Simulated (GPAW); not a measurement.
# LiBr (Fm-3m): G0W0 with GPAW, start to end, part 2 of 2

How does a plane-wave GW calculation on LiBr (Fm-3m) run from the first input to the gap?

GPAW 26.7.0; PBE and many-body steps on it, plane waves. Known limits of the many-body steps: not at the basis limit; no spin-orbit coupling.

So far. Step 3 (Bands along the symmetry lines): The gap is 4.930 eV, −0.006 eV from the run before at this level. Step 4 (Empty states on the mesh, 6×6×6 mesh, 228 bands): On this mesh the gap is 4.936 eV.

## Step 5: Screening and self-energy, 6×6×6 mesh, 218 bands, screening to 175 eV

G0W0 replaces the xc potential by the self-energy, built once from these orbitals. Only a window of levels is corrected, while the sums run over the empty bands that the input names.

This step: G0W0 on PBE, plane waves, PAW.

Input file run.py:

```python
import json
import numpy as np
from gpaw.mpi import world
from gpaw.response.g0w0 import G0W0

gw = G0W0('full.gpw',
    filename='gw',
    kpts=[0],
    bands=(2, 6),
    ecut=175,
    nbands=218,
    integrate_gamma='WS',
    ppa=True)
gw.calculate()
res = {mode: {k: v for k, v in r.items() if k != 'sigma_eskwn'}
       for mode, r in gw.all_results.items()}

if world.rank == 0:
    with open('result.json', 'w') as f:
        json.dump(res, f, default=lambda x: x.tolist())
```

The run is started by

```
mpirun -n 4 gpaw python run.py
```

Numbers of over 12 decimals in the logs are rounded to 6 here.

The log of the run:

```text
Using integrator: PointIntegrator
FrequencyGridDescriptor(from 0.000+0.000j to 0.000+27.211j eV, 2 points)
Nonperiodic BCs:  [False False False]
Using integrator: PointIntegrator
FrequencyGridDescriptor(from 0.000+0.000j to 0.000+27.211j eV, 2 points)
Nonperiodic BCs:  [False False False]
  ___  _ _ _
 |   || | | |
 | | || | | |
 |__ ||_____|
 |___|

BZ k-points: Symmetries present (total): 48

  [... matrices ...]
216 k-points: 6 x 6 x 6 Monkhorst-Pack grid + [1/12,1/12,1/12]
16 k-points in the irreducible part of the Brillouin zone
       k-points in crystal coordinates                weights
   0:     0.00000000    0.00000000    0.00000000          1/216
   1:     0.16666667    0.16666667    0.00000000          6/216
   2:     0.16666667    0.16666667    0.16666667          8/216
   3:     0.33333333    0.16666667    0.16666667         12/216
   4:     0.33333333    0.33333333   -0.33333333         12/216
   5:     0.33333333    0.33333333    0.00000000          6/216
   6:     0.33333333    0.33333333    0.16666667         24/216
   7:     0.33333333    0.33333333    0.33333333          8/216
   8:     0.50000000    0.33333333   -0.33333333         24/216
   9:     0.50000000    0.33333333   -0.16666667         12/216
          ...
  15:     0.50000000    0.50000000    0.50000000          4/216

Distributing spins, k-points and bands (1 x 1 x 4) over 4 processes
Number of blocks: 1

Quasi particle states:
k-points (IBZ indices): [0]
Band range: (2, 6)
  [... matrices ...]
Computational parameters:
Plane wave cut-off: 175 eV
Number of bands: 218
Coulomb cutoff: None
Broadening: 0.1 eV

fxc modes: GW
Kernel: RPA
Using Godby-Needs plasmon-pole approximation:
  Fitting energy: i*E0, E0 = 1.000 Hartree
Summing all q:

Calculating screened Coulomb potential
No Coulomb truncation
FrequencyGridDescriptor(from 0.000+0.000j to 0.000+27.211j eV, 2 points)
Removing empty qpoint cache files...

Calculating chi0 body with:
    Ground state adapter containing:
    Number of spins: 1
    Number of kpoints: 216
    Number of irreducible kpoints: 16
    Number of completely occupied states: 4
    Number of partially occupied states: 4
    Occupied states memory: 0.84375 M / cpu

    Linear response parametrization:
    q_c: [1.3877787807814457e-17, 1.3877787807814457e-17, 1.3877787807814457e-17]
    Number of frequency points: 2
    Planewave cutoff: 175.0
    Number of bands: 218
    Number of planewaves: 229
    Broadening (eta): 1e-06
    comm.size: 4
    kncomm.size: 4
    blockcomm.size: 1

    Memory estimate of potentially large arrays:
        chi0_wGG: 1.600372 M / cpu
Integrating chi0 body.

Symmetries of q_c:
    Direct symmetries (Uq -> q): 48
    Indirect symmetries (TUq -> q): 0
In total 48 allowed symmetries.

  [... matrices ...]
16 groups of equivalent kpoints. 92.592593% reduction.

Integral kind: response function
Integrating chi0 head and wings.

Symmetries of q_c:
    Direct symmetries (Uq -> q): 48
    Indirect symmetries (TUq -> q): 0
In total 48 allowed symmetries.

  [... matrices ...]
16 groups of equivalent kpoints. 92.592593% reduction.

Integral kind: response function wings

Calculating chi0 body with:
    Ground state adapter containing:
    Number of spins: 1
    Number of kpoints: 216
    Number of irreducible kpoints: 16
    Number of completely occupied states: 4
    Number of partially occupied states: 4
[... the further q-points ...]

Results:
f:      Occupation numbers
eps:     KS-eigenvalues [eV]
vxc:     KS vxc [eV]
exx:     Exact exchange [eV]
sigma:   Self-energies [eV]
dsigma:  Self-energy derivatives
Z:       Renormalization factors
qp:      QP-energies [eV]

k-point 0 (0): (0.000, 0.000, 0.000)                GW
band       f     eps     vxc     exx   sigma  dsigma       Z      qp
                                                                   GW
   2   1.000   0.844 -16.264 -19.835   1.595  -0.230   0.813  -0.761
   3   1.000   0.844 -16.264 -19.835   1.595  -0.230   0.813  -0.761
   4   0.000   5.781 -10.392  -6.257  -3.398  -0.182   0.846   6.403
   5   0.000  11.387  -9.104  -4.418  -3.756  -0.191   0.839  12.168
```

The job ended after 3.2 min (4 MPI ranks of Arm Neoverse V1, shared host; peak memory 1.2 GiB; 13 min of CPU time).

Numbers from this step:

- G0W0 gap on the points computed: 7.165 eV
- least direct G0W0 gap on the computed points: 7.165 eV
- Z at the valence top: 0.8128
- Z at the conduction bottom: 0.8458
- starting gap on the mesh: 4.936 eV
- k of the valence top: 0, 0, 0
- k of the conduction bottom: 0, 0, 0

The gap on the mesh goes from 4.94 eV to 7.16 eV, a correction of +2.23 eV.

Limits: finite bands, cutoff and mesh; no spin-orbit coupling. v1 is the top filled band, c1 the lowest empty one. The levels before and after the correction (eV, zero at the valence-band top of each column):

|  | conduction bottom | valence top |
| --- | --- | --- |
| Kohn-Sham | 4.94 | 0.00 |
| G0W0 | 7.16 | 0.00 |

|  | level | energy (eV) |
| --- | --- | --- |
| Kohn-Sham | Γ v2-v1 | 0.000 |
| Kohn-Sham | Γ c1 | 4.936 |
| Kohn-Sham | Γ c2 | 10.543 |
| G0W0 | Γ v2-v1 | 0.000 |
| G0W0 | Γ c1 | 7.165 |
| G0W0 | Γ c2 | 12.929 |

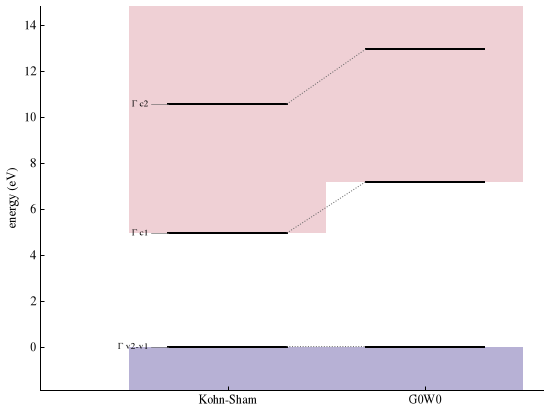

Levels before and after the correction. Shaded: valence and conduction bands.

## Step 6: Where the time went

Times are wall times on 4 MPI ranks of Arm Neoverse V1, shared host, good to a factor of about two.

| step | time | share | memory (GiB) |
| --- | --- | --- | --- |
| ground state | 5.5 s | 3 % | 0.62 |
| bands along the symmetry lines | 6.2 s | 3 % | 0.65 |
| empty states on the mesh | 16 s | 7 % | 1.5 |
| screening and self-energy | 3.2 min | 87 % | 1.2 |

## Step 7: What came out

| Quantity | Value |
| --- | --- |
| PBE gap | 4.93 eV, indirect (only 6 meV under the direct gap) |
| G0W0 gap on the mesh | 7.16 eV |
| GW settings | 6×6×6 mesh, 218 bands, screening to 175 eV, Godby-Needs plasmon pole |
| known limits | not at the basis limit; no spin-orbit coupling |

In words: G0W0 moves the gap on the mesh from 4.94 eV to 7.16 eV (+2.23 eV), with Z of 0.81 and 0.85 at the edges. Only 1 of the mesh's irreducible points was corrected, so a valley elsewhere could overtake. The dearest step here is «screening and self-energy». Bands and cutoff are finite, so the gap is not at the basis limit. The miss can reach some tenths of an eV and take either sign; the mesh is an error of its own. These stock PAW sets were not made for GW; the filled d or f shell of Br lies in the frozen core, which bears on start and correction. In the G0W0 run levels were corrected at 1 k point alone, so a gap called «on the mesh» is the least over those, and an edge elsewhere would be missed. The many-body steps are scalar-relativistic: spin-orbit coupling is not in them.

[Paths, hosts, dates, memory and timing lines, banners, echoed tables and standing remarks are left out of the program output.]

[Logs are printed without paths, hosts, clocks, repeated set-up lines and the standing remarks that a program may print on its own settings, such as how far it seeks lower states.]

[Runs of the session that timed out or met a known fault of the program may be left out.]

[Hosts, paths, dates, database ids (printed as entryN), source tags and the programs' standing remarks are cut or masked in the printed files.]
